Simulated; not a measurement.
**The first electron to leave Np⁷⁺**

Np⁷⁺ stands in [Rn]. From which sub-shell is an electron easiest to take? Each removal is a run of its own. The parent's configuration is the lowest that an earlier search found at this level.

The numbers are computed with a radial shooting solver on a logarithmic mesh, Libxc functionals (Dirac Kohn-Sham, BLYP, spin-unpolarised, spherical densities, finite nucleus), except any that are marked as measured or tabulated.

7 further runs of the same task are left out: 1 that didn't finish, 6 set aside as unsound or not needed.

### 1 Starting point

```
element            : neptunium (Z = 93)
charge             : +7
electrons          : 86
configuration      : [Rn]
nuclear rms radius : 5.7436 fm
```

In the logs a row gives level, spin channel, occupation and eigenvalue; Etot, Ekin, Encl (electron-nucleus), Eh (Hartree) and Exc are energies, all in hartree; err is the last residual, it the number of iterations.

A shell typed twice in an input gives the lower j, then the higher j.

### 2 The parent, Np⁷⁺

The parent was computed earlier with the same settings: E = -28851.499867 hartree. Its outer levels (eV):

| level | occupation | energy (eV) |
| --- | --- | --- |
| 5s1/2 | 2 | -420.38 |
| 5p1/2 | 2 | -357.07 |
| 5p3/2 | 4 | -297.40 |
| 5d3/2 | 4 | -203.38 |
| 5d5/2 | 6 | -194.23 |
| 6s1/2 | 2 | -133.56 |
| 6p1/2 | 2 | -112.60 |
| 6p3/2 | 4 | -99.322 |

### 3 Remove 6p3/2: [Hg] 6p(1/2: 2, 3/2: 3)

Input:

```text
Z 93
configuration [Hg] 6p2 6p3
relativity Dirac
functional b88,lyp
spin unpolarised
j_filling energy
nucleus finite rms 5.7436 fm
c 137.035999084
```

Output:

```text
1s1/2   1   2.0000       -4367.96341022
2s1/2   1   2.0000        -822.67135111
2p1/2   1   2.0000        -794.61706400
2p3/2   1   4.0000        -646.17640881
3s1/2   1   2.0000        -211.63561381
3p1/2   1   2.0000        -198.67174663
3p3/2   1   4.0000        -164.37422565
3d3/2   1   4.0000        -143.58259079
3d5/2   1   6.0000        -136.66373874
4s1/2   1   2.0000         -57.43023548
4p1/2   1   2.0000         -51.53180620
4p3/2   1   4.0000         -42.53205122
4d3/2   1   4.0000         -33.07165003
4d5/2   1   6.0000         -31.42076221
4f5/2   1   6.0000         -18.98754906
4f7/2   1   8.0000         -18.55259536
5s1/2   1   2.0000         -16.05843219
5p1/2   1   2.0000         -13.73047814
5p3/2   1   4.0000         -11.53349582
5d3/2   1   4.0000          -8.07305602
5d5/2   1   6.0000          -7.73499499
6s1/2   1   2.0000          -5.45532997
6p1/2   1   2.0000          -4.67073620
6p3/2   1   3.0000          -4.16114722
Etot -28847.595321766363
Ekin 35489.03798428466
Encl -74231.6786350474
Eh 10380.193844470581
Exc -485.1485154742055
err 1.103179800636959e-08
it 14
```

E − E(parent) = 106.25 eV.

### 4 Remove 6p1/2: [Hg] 6p(1/2: 1, 3/2: 4)

Settings, as their differences from step 3:

```diff
@@ -1,3 +1,3 @@
 Z 93
-configuration [Hg] 6p2 6p3
+configuration [Hg] 6p1 6p4
 relativity Dirac
```

Output:

```text
1s1/2   1   2.0000       -4368.02265021
2s1/2   1   2.0000        -822.72273411
2p1/2   1   2.0000        -794.66902642
2p3/2   1   4.0000        -646.22742664
3s1/2   1   2.0000        -211.68512759
3p1/2   1   2.0000        -198.72138002
3p3/2   1   4.0000        -164.42355691
3d3/2   1   4.0000        -143.63192781
3d5/2   1   6.0000        -136.71301376
4s1/2   1   2.0000         -57.47851448
4p1/2   1   2.0000         -51.58007191
4p3/2   1   4.0000         -42.58003993
4d3/2   1   4.0000         -33.11955773
4d5/2   1   6.0000         -31.46858362
4f5/2   1   6.0000         -19.03535827
4f7/2   1   8.0000         -18.60036577
5s1/2   1   2.0000         -16.10377394
5p1/2   1   2.0000         -13.77548251
5p3/2   1   4.0000         -11.57741955
5d3/2   1   4.0000          -8.11514022
5d5/2   1   6.0000          -7.77651235
6s1/2   1   2.0000          -5.48304446
6p1/2   1   1.0000          -4.69599824
6p3/2   1   4.0000          -4.18308008
Etot -28847.08406467296
Ekin 35487.08964817689
Encl -74225.37249180167
Eh 10376.27404661645
Exc -485.0752676646286
err 1.125699232408415e-08
it 14
```

E − E(parent) = 120.16 eV.

### 5 Remove 6s1/2: [Xe] 4f14 5d10 6s1 6p6

Settings, as their differences from step 4:

```diff
@@ -1,3 +1,3 @@
 Z 93
-configuration [Hg] 6p1 6p4
+configuration [Xe] 4f14 5d10 6s1 6p6
 relativity Dirac
```

Output:

```text
1s1/2   1   2.0000       -4368.05358443
2s1/2   1   2.0000        -822.75627081
2p1/2   1   2.0000        -794.70162577
2p3/2   1   4.0000        -646.26071716
3s1/2   1   2.0000        -211.72058556
3p1/2   1   2.0000        -198.75666039
3p3/2   1   4.0000        -164.45903461
3d3/2   1   4.0000        -143.66736911
3d5/2   1   6.0000        -136.74852886
4s1/2   1   2.0000         -57.51432510
4p1/2   1   2.0000         -51.61584909
4p3/2   1   4.0000         -42.61569698
4d3/2   1   4.0000         -33.15523465
4d5/2   1   6.0000         -31.50422285
4f5/2   1   6.0000         -19.07110825
4f7/2   1   8.0000         -18.63609722
5s1/2   1   2.0000         -16.13747351
5p1/2   1   2.0000         -13.80882345
5p3/2   1   4.0000         -11.60962387
5d3/2   1   4.0000          -8.14567449
5d5/2   1   6.0000          -7.80652174
6s1/2   1   1.0000          -5.50164009
6p1/2   1   2.0000          -4.71276100
6p3/2   1   4.0000          -4.19741845
Etot -28846.29610023288
Ekin 35485.93098283653
Encl -74220.68032755001
Eh 10373.472816831254
Exc -485.01957235065237
err 1.1500131994352396e-08
it 14
```

E − E(parent) = 141.60 eV.

### 6 Remove 5d5/2: [Xe] 4f14 5d(3/2: 4, 5/2: 5) 6s2 6p6

Settings, as their differences from step 5:

```diff
@@ -1,3 +1,3 @@
 Z 93
-configuration [Xe] 4f14 5d10 6s1 6p6
+configuration [Xe] 4f14 5d4 5d5 6s2 6p6
 relativity Dirac
```

Output:

```text
1s1/2   1   2.0000       -4368.32943046
2s1/2   1   2.0000        -823.05763319
2p1/2   1   2.0000        -795.00104371
2p3/2   1   4.0000        -646.56262008
3s1/2   1   2.0000        -212.00810329
3p1/2   1   2.0000        -199.04527977
3p3/2   1   4.0000        -164.74542531
3d3/2   1   4.0000        -143.95865061
3d5/2   1   6.0000        -137.03889718
4s1/2   1   2.0000         -57.78433741
4p1/2   1   2.0000         -51.88611549
4p3/2   1   4.0000         -42.88258822
4d3/2   1   4.0000         -33.42295679
4d5/2   1   6.0000         -31.77088337
4f5/2   1   6.0000         -19.33796334
4f7/2   1   8.0000         -18.90238875
5s1/2   1   2.0000         -16.35939430
5p1/2   1   2.0000         -14.02460946
5p3/2   1   4.0000         -11.80582451
5d3/2   1   4.0000          -8.32272807
5d5/2   1   5.0000          -7.97734126
6s1/2   1   2.0000          -5.57855451
6p1/2   1   2.0000          -4.77835381
6p3/2   1   4.0000          -4.24918358
Etot -28843.94428704695
Ekin 35486.367859863414
Encl -74198.58260092499
Eh 10352.856853011908
Exc -484.58639899728416
err 1.1386122851181635e-08
it 14
```

E − E(parent) = 205.60 eV.

### 7 Results

| case | final configuration | Δ-SCF (eV) | −ε of the level emptied (eV) |
| --- | --- | --- | --- |
| remove 6p3/2 | [Hg] 6p(1/2: 2, 3/2: 3) | 106.25 | 99.322 |
| remove 6p1/2 | [Hg] 6p(1/2: 1, 3/2: 4) | 120.16 | 112.60 |
| remove 6s1/2 | [Xe] 4f14 5d10 6s1 6p6 | 141.60 | 133.56 |
| remove 5d5/2 | [Xe] 4f14 5d(3/2: 4, 5/2: 5) 6s2 6p6 | 205.60 | 194.23 |

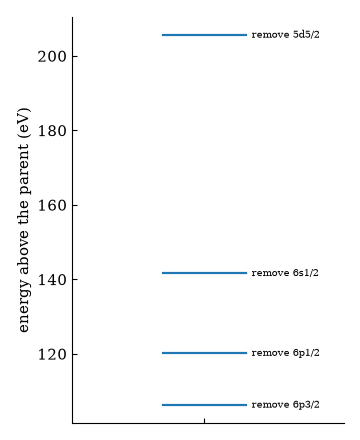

Cost of each removal (blue) and rearrangement (red).

What this shows: The 6p3/2 electron leaves first, at 106.25 eV; the next cheapest, 6p1/2, costs 120.16 eV. 6p3/2 is also the highest occupied level of the parent. NIST lists 107 eV (theoretical); its ground configuration differs from the one found lowest here for the parent and the ion. Spin polarisation and multiplet splitting are left out, so open shells lie too high by an amount that depends on their filling.

Timing: 5 timed runs behind this took 0.22 to 0.24 s of wall time each (median 0.23 s), on one thread (processor not recorded).
